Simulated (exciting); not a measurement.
Consider BaThO3, space group Pm-3m.

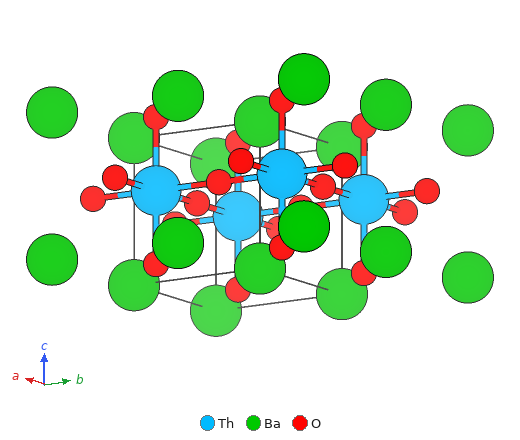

The structure (thorium blue, barium green, oxygen red). 2×2×1 cells are drawn. Some periodic images of atoms are drawn too.

```xyz
5
Lattice="4.4800 0.0000 0.0000 0.0000 4.4800 0.0000 0.0000 0.0000 4.4800" Properties=species:S:1:pos:R:3 pbc="T T T"
Th    2.2400    2.2400    2.2400
Ba    0.0000    0.0000    0.0000
O     2.2400    0.0000    2.2400
O     0.0000    2.2400    2.2400
O     2.2400    2.2400    0.0000
```

Absorber: atom 3, with 2 Th at 2.24 Å (linear, site symmetry 4/mmm). Method: exciting, all-electron LAPW+lo, LDA, exchange and screened direct term (singlet BSE), 3×3×3 shifted k points, 55 conduction bands, |G+q| up to 3 bohr⁻¹, full RPA screening with nempty = 84, Lorentzian half width 0.45 eV.

The database entry behind the starting cell is an old determination (1934), so it need not match the best structure at ambient conditions.

Predict the O K near-edge structure at this level.

Bound core exciton? Undecided on this mesh: the first bright state (over 5 % of the brightest) lies at -0.27 eV from the Kohn–Sham onset and at -0.65 eV from the lowest bare transition of its own mesh; weaker or dark states reach down to -0.40 eV. Maxima (height): 0.0 eV (1.00), 8.4 eV (0.44), 13.2 eV (0.19) and 21.1 eV (0.18).

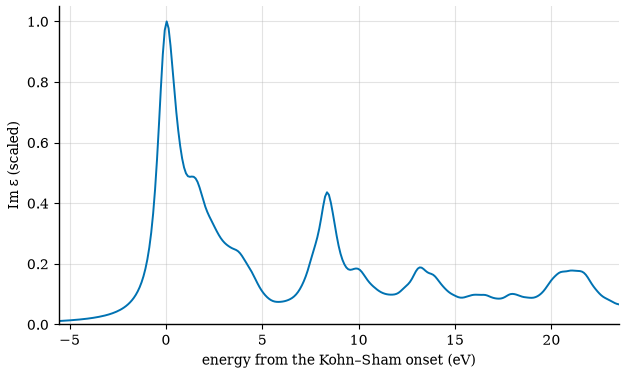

Energy from the Kohn–Sham onset, core level to the lowest empty state found on the meshes used; Im ε in relative units.

A mesh of 27 points doesn't converge binding energies, and fine structure above the first lines is partly noise of the mesh. Exchange and the short-range direct term aren't converged in the kernel cutoff. The zero comes from the unshifted 3×3×3 ground-state mesh; it is exact only where the band minimum lies on that mesh. The Kohn–Sham onset, 503 eV, is no photon energy: the scale needs a rigid shift. Bands and screening come from semilocal DFT, whose small gap overscreens. Vibrations and energy-dependent lifetimes are left out. The structure is a published determination, not relaxed.

Measured cost of this study's runs, whether or not they are used above (exciting, LDA, LAPW, BaThO3, 5 atoms, k-mesh 3×3×3), all on 2 MPI ranks of Arm Neoverse V1, shared host:

| run | empty bands | runs | wall time |
| --- | --- | --- | --- |
| SCF | – | 2 | 93 to 99 s each |
| core-level BSE | 55 | 1 | 21 min |

Each time is that of one step. Some steps read the files of earlier runs, which need not all be listed here.

[Banner, clock and machine lines of the logs are left out without a mark of their own.]

[Logs are printed without paths, hosts, clocks, repeated set-up lines and the standing remarks that a program may print on its own settings, such as how far it seeks lower states.]

[Hosts, paths, dates, database ids (printed as entryN), source tags and the programs' standing remarks are cut or masked in the printed files.]
